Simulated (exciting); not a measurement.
# NaF (Villiaumite): the Na K edge from the Bethe–Salpeter equation, part 2 of 2

How far do the exchange and direct terms reshape the Na K edge of NaF (Villiaumite)?

exciting sodium; X-ray absorption, core-level Bethe-Salpeter equation, exchange and statically screened direct term, Tamm-Dancoff, all-electron LAPW+lo PBEsol.

So far. Step 5 (Independent particles): Maxima (height): 6.8 eV (0.38), 13.4 eV (1.08) and 22.0 eV (0.74). The spectrum differs from the singlet run by 101 % r.m.s. Moving the earlier curve by +5.0 eV leaves 47 %. The highest maximum lies at 13.4 eV (1.08), against 7.8 eV (1.00). Step 6 (Exchange alone): Maxima (height): 6.8 eV (0.38), 13.4 eV (1.08) and 22.0 eV (0.74). The spectrum is that of the independent-particle run within 1 %.

## Step 8: A changed run

In this try the input is made faulty on purpose, to show what that does.

The input, input.xml:

```
<input>
  <title>NaF</title>
  <structure speciespath="." autormt="false" epslat="1.0e-5">
    <crystal>
      <basevect>0.0000000000 4.3841646083 4.3841646083</basevect>
      <basevect>4.3841646083 0.0000000000 4.3841646083</basevect>
      <basevect>4.3841646083 4.3841646083 0.0000000000</basevect>
    </crystal>
    <species speciesfile="Na.xml" rmt="2.240">
      <atom coord="0.0000000000 0.0000000000 0.0000000000"/>
    </species>
    <species speciesfile="F.xml" rmt="2.013">
      <atom coord="0.5000000000 0.5000000000 0.5000000000"/>
    </species>
  </structure>
  <groundstate do="skip" xctype="GGA_PBE_SOL" ngridk="5 5 5" rgkmax="7" gmaxvr="14" nempty="8" swidth="0.001" maxscl="100" epsengy="1e-5"/>
  <xs xstype="BSE" ngridk="6 6 6" ngridq="6 6 6" vkloff="0.097 0.273 0.493" rgkmax="7" nempty="7" gqmax="3" lmaxapwwf="5" lmaxemat="2" broad="0.01654" tevout="true">
    <energywindow intv="37.307 38.924" points="440"/>
    <screening screentype="full" nempty="31"/>
    <BSE xas="true" xasspecies="1" xasatom="1" xasedge="K" bsetype="singlet" nstlxas="1 3"/>
    <qpointset>
      <qpoint>0 0 0</qpoint>
    </qpointset>
    <plan>
      <doonly task="writepmatxs"/>
      <doonly task="scrcoulint"/>
      <doonly task="exccoulint"/>
    </plan>
  </xs>
</input>
```

The input, input.xml for the last start (plan only):

```
  <plan>
    <doonly task="bse"/>
  </plan>
```

Run with:

```console
$ OMP_NUM_THREADS=1 mpirun -n 4 exciting
$ OMP_NUM_THREADS=4 exciting
```

Numbers of over 12 decimals in the logs are rounded to 6 here.

What it wrote:

```text
| EXCITING SODIUM started for task writepmatxs ( 320)                          =
Info(writepmatxs): Momentum matrix elements finished
| EXCITING SODIUM started for task scrcoulint ( 440)                           =
Info(scrcoulintlauncher): Setting up screened Coulomb interaction matrix W.
Info(scrcoulintlauncher): Using momentum transfer vectors from list :   1 to  1
Info(scrcoulintlauncher): Calculating screened Coulomb interaction matrix W
Info(scrcoulintlauncher): Momentum transfer list index: iqmt=  1
[...]
Info(setup_bse_block): Setting up RR part of hamiltonian
Info(setup_bse_block): Singlet spin state
Info(bse): Diagonalizing RR Hamiltonian (TDA)
Info(bse): Invoking Lapack routine ZHEEVR
      1296 eigen solutions found in the interval:
         i1=       1 i2=    1296
Info(bse): Writing excition energies and oscillator strengths to text file.
Info(makespectrum_dist): Making spectrum using formula for coupling with time reversed AR basis.
Info(makespectrum_dist): Using formalism for vanishing momentum transfer.
Info(writederived): Writing quantities derived from the macroscopic dielectric function.
Info(bselauncher): Spectrum finished for iqmt=  1
Info(bselauncher): All done for BSE type singlet
```

Elapsed: 3.6 min, on 4 MPI ranks of Arm Neoverse V1, shared host.

Wall time by task: writepmatxs 5.3 s, scrcoulint 2.7 min, exccoulint 45 s, bse 2.6 s.

The input has a fault: far too few conduction bands in the BSE. Against the singlet run the r.m.s. difference is 74 %. The highest maximum lies at 1.2 eV (0.38), against 7.8 eV (1.00). Transitions to the missing bands are absent and can't mix into the lines that are left.

| E (eV) | first run | this run |
| --- | --- | --- |
| -4.0 | 0.03 | 0.01 |
| -3.0 | 0.04 | 0.02 |
| -2.0 | 0.09 | 0.03 |
| -1.0 | 0.32 | 0.12 |
| 0.0 | 0.76 | 0.32 |
| 1.0 | 0.78 | 0.37 |
| 2.0 | 0.61 | 0.33 |
| 3.0 | 0.46 | 0.24 |
| 4.0 | 0.39 | 0.18 |
| 5.0 | 0.34 | 0.14 |
| 6.0 | 0.30 | 0.08 |
| 7.0 | 0.63 | 0.09 |
| 8.0 | 0.99 | 0.15 |
| 9.0 | 0.78 | 0.16 |
| 10.0 | 0.45 | 0.14 |
| 11.0 | 0.29 | 0.12 |
| 12.0 | 0.20 | 0.06 |
| 13.0 | 0.15 | 0.02 |
| 14.0 | 0.16 | 0.01 |
| 15.0 | 0.16 | 0.01 |
| 16.0 | 0.24 | 0.00 |
| 17.0 | 0.43 | 0.00 |
| 18.0 | 0.40 | 0.00 |
| 19.0 | 0.32 | 0.00 |
| 20.0 | 0.20 | 0.00 |
| 21.0 | 0.14 | 0.00 |
| 22.0 | 0.11 | 0.00 |
| 23.0 | 0.08 | 0.00 |

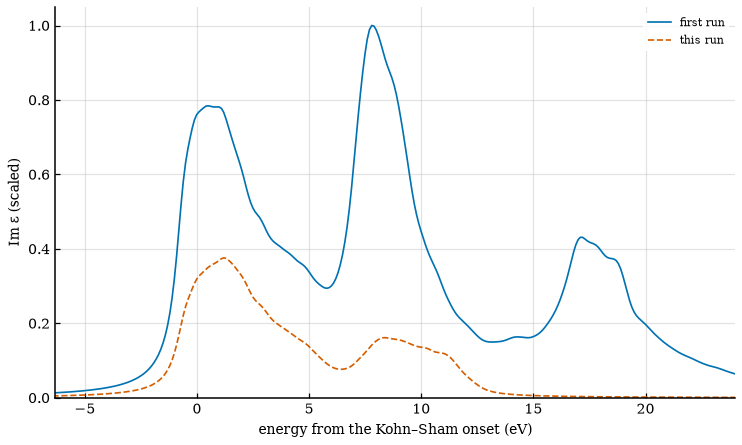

This run beside the first singlet run.

## Step 9: Coarser mesh

Changed against the first singlet run: k mesh from 6×6×6 to 4×4×4.

input.xml, as its differences from that of step 8:

```diff
@@ -16,6 +16,6 @@
   <groundstate do="skip" xctype="GGA_PBE_SOL" ngridk="5 5 5" rgkmax="7" gmaxvr="14" nempty="8" swidth="0.001" maxscl="100" epsengy="1e-5"/>
-  <xs xstype="BSE" ngridk="6 6 6" ngridq="6 6 6" vkloff="0.097 0.273 0.493" rgkmax="7" nempty="7" gqmax="3" lmaxapwwf="5" lmaxemat="2" broad="0.01654" tevout="true">
+  <xs xstype="BSE" ngridk="4 4 4" ngridq="4 4 4" vkloff="0.097 0.273 0.493" rgkmax="7" nempty="16" gqmax="3" lmaxapwwf="5" lmaxemat="2" broad="0.01654" tevout="true">
     <energywindow intv="37.307 38.924" points="440"/>
     <screening screentype="full" nempty="31"/>
-    <BSE xas="true" xasspecies="1" xasatom="1" xasedge="K" bsetype="singlet" nstlxas="1 3"/>
+    <BSE xas="true" xasspecies="1" xasatom="1" xasedge="K" bsetype="singlet" nstlxas="1 12"/>
     <qpointset>
@@ -24,3 +24,7 @@
     <plan>
+      <doonly task="xsgeneigvec"/>
       <doonly task="writepmatxs"/>
+      <doonly task="scrgeneigvec"/>
+      <doonly task="scrwritepmat"/>
+      <doonly task="screen"/>
       <doonly task="scrcoulint"/>
```

The input, input.xml for the last start (plan only):

```
  <plan>
    <doonly task="bse"/>
  </plan>
```

What it wrote:

```text
| EXCITING SODIUM started for task xsgeneigvec ( 301)                          =
One-shot GS runs for BSE calculations
One-shot GS runs for k+qmt/2 grids
Info(xsgeneigvec): Generating eigenvectors for Q-point      1
Info(xsgeneigvec): Generation of eigenvectors finished
| EXCITING SODIUM started for task writepmatxs ( 320)                          =
Info(writepmatxs): Momentum matrix elements finished
| EXCITING SODIUM started for task scrgeneigvec ( 401)                         =
One-shot GS runs for BSE calculations
One-shot GS runs for k+qmt/2 grids
[...]
Info(setup_bse_block): Setting up RR part of hamiltonian
Info(setup_bse_block): Singlet spin state
Info(bse): Diagonalizing RR Hamiltonian (TDA)
Info(bse): Invoking Lapack routine ZHEEVR
      1536 eigen solutions found in the interval:
         i1=       1 i2=    1536
Info(bse): Writing excition energies and oscillator strengths to text file.
Info(makespectrum_dist): Making spectrum using formula for coupling with time reversed AR basis.
Info(makespectrum_dist): Using formalism for vanishing momentum transfer.
Info(writederived): Writing quantities derived from the macroscopic dielectric function.
Info(bselauncher): Spectrum finished for iqmt=  1
Info(bselauncher): All done for BSE type singlet
```

Run time: 96 s. Hardware: 4 MPI ranks.

These settings are cheaper. Against the singlet run the r.m.s. difference is 6 %. The highest maximum lies at 8.4 eV (0.99), against 7.8 eV (1.00). The first bright state moves from -0.78 to -0.90 eV. The lowest bare transition of this run lies at 0.42 eV, against 0.19. A coarse mesh samples few band energies, and it inflates the long-range part of the attraction.

| E (eV) | first run | this run |
| --- | --- | --- |
| -4.0 | 0.03 | 0.03 |
| -3.0 | 0.04 | 0.04 |
| -2.0 | 0.09 | 0.08 |
| -1.0 | 0.32 | 0.29 |
| 0.0 | 0.76 | 0.72 |
| 1.0 | 0.78 | 0.77 |
| 2.0 | 0.61 | 0.60 |
| 3.0 | 0.46 | 0.46 |
| 4.0 | 0.39 | 0.40 |
| 5.0 | 0.34 | 0.33 |
| 6.0 | 0.30 | 0.30 |
| 7.0 | 0.63 | 0.60 |
| 8.0 | 0.99 | 0.94 |
| 9.0 | 0.78 | 0.84 |
| 10.0 | 0.45 | 0.45 |
| 11.0 | 0.29 | 0.29 |
| 12.0 | 0.20 | 0.20 |
| 13.0 | 0.15 | 0.16 |
| 14.0 | 0.16 | 0.16 |
| 15.0 | 0.16 | 0.16 |
| 16.0 | 0.24 | 0.24 |
| 17.0 | 0.43 | 0.40 |
| 18.0 | 0.40 | 0.40 |
| 19.0 | 0.32 | 0.31 |
| 20.0 | 0.20 | 0.21 |
| 21.0 | 0.14 | 0.15 |
| 22.0 | 0.11 | 0.11 |
| 23.0 | 0.08 | 0.09 |

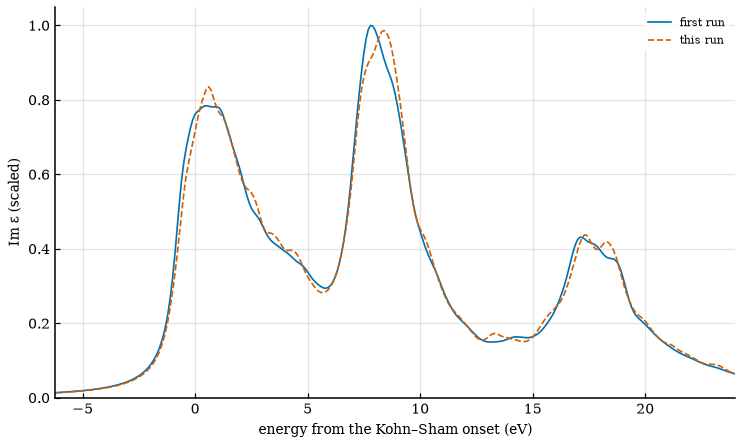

This run beside the first singlet run.

## Step 10: The levels of theory side by side

| level | curve passes 0.15 (eV) | highest maximum (eV) | its height |
| --- | --- | --- | --- |
| IP | 3.6 | 13.4 | 1.08 |
| RPA | 3.6 | 13.4 | 1.08 |
| singlet | -1.4 | 7.8 | 1.00 |

| E (eV) | IP | RPA | singlet |
| --- | --- | --- | --- |
| -4.0 | 0.01 | 0.01 | 0.03 |
| -3.0 | 0.01 | 0.01 | 0.04 |
| -2.0 | 0.01 | 0.01 | 0.09 |
| -1.0 | 0.01 | 0.01 | 0.32 |
| 0.0 | 0.02 | 0.02 | 0.76 |
| 1.0 | 0.03 | 0.03 | 0.78 |
| 2.0 | 0.06 | 0.06 | 0.61 |
| 3.0 | 0.11 | 0.11 | 0.46 |
| 4.0 | 0.19 | 0.19 | 0.39 |
| 5.0 | 0.27 | 0.27 | 0.34 |
| 6.0 | 0.28 | 0.28 | 0.30 |
| 7.0 | 0.36 | 0.36 | 0.63 |
| 8.0 | 0.19 | 0.19 | 0.99 |
| 9.0 | 0.17 | 0.17 | 0.78 |
| 10.0 | 0.24 | 0.24 | 0.45 |
| 11.0 | 0.37 | 0.37 | 0.29 |
| 12.0 | 0.60 | 0.59 | 0.20 |
| 13.0 | 0.98 | 0.97 | 0.15 |
| 14.0 | 0.85 | 0.85 | 0.16 |
| 15.0 | 0.45 | 0.45 | 0.16 |
| 16.0 | 0.31 | 0.31 | 0.24 |
| 17.0 | 0.25 | 0.25 | 0.43 |
| 18.0 | 0.26 | 0.26 | 0.40 |
| 19.0 | 0.32 | 0.32 | 0.32 |
| 20.0 | 0.38 | 0.38 | 0.20 |
| 21.0 | 0.65 | 0.65 | 0.14 |
| 22.0 | 0.74 | 0.74 | 0.11 |
| 23.0 | 0.57 | 0.58 | 0.08 |

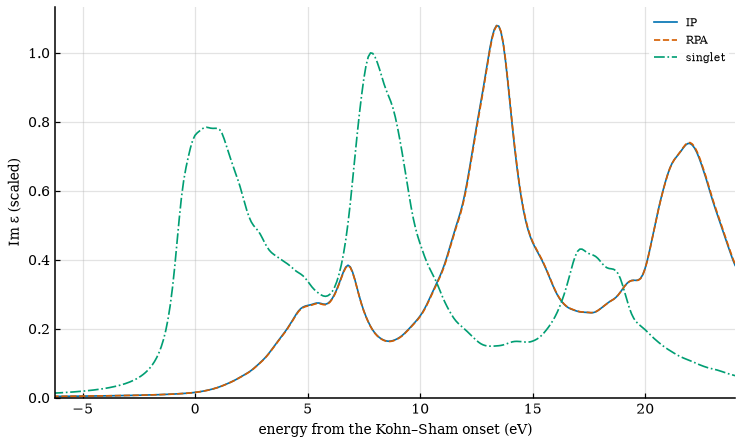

The spectrum at each level.

## Step 11: What came out

- absorber and edge: Na K, atom 1
- surroundings: 6 F at 2.32 Å (octahedral, site symmetry m-3m)
- first bright state: -0.78 eV from the Kohn–Sham onset, on this mesh
- highest maximum: 7.8 eV
- cost of the BSE run: 9.3 min on 4 MPI ranks of Arm Neoverse V1, shared host; the last task ran on as many threads

In words: Is a core exciton bound? Yes on this mesh: the first bright state (over 5 % of the brightest) lies at -0.78 eV from the Kohn–Sham onset and at -0.97 eV from the lowest bare transition of its own mesh; weaker or dark states reach down to -2.42 eV. Changing the half width (eV) from 0.45 to 1.35 alters the spectrum by 25 % r.m.s. Exchange alone changes the independent-particle spectrum by 0.6 % r.m.s. A mesh of 216 points doesn't converge binding energies. The kernel cutoff is low for a compact core orbital, so the effect of exchange is a lower bound. The zero comes from the unshifted 5×5×5 ground-state mesh; it is exact only where the band minimum lies on that mesh. The Kohn–Sham onset, 1027 eV, is no photon energy (tabulated edge of the element: 1070.8 eV): the scale needs a rigid shift. No quasiparticle correction widens the gap or stretches the bands. Vibrations and energy-dependent lifetimes are left out. The structure is a published determination, not relaxed.

[Banner, clock and machine lines of the logs are left out without a mark of their own.]

[Logs are printed without paths, hosts, clocks, repeated set-up lines and the standing remarks that a program may print on its own settings, such as how far it seeks lower states.]

[Hosts, paths, dates, database ids (printed as entryN), source tags and the programs' standing remarks are cut or masked in the printed files.]
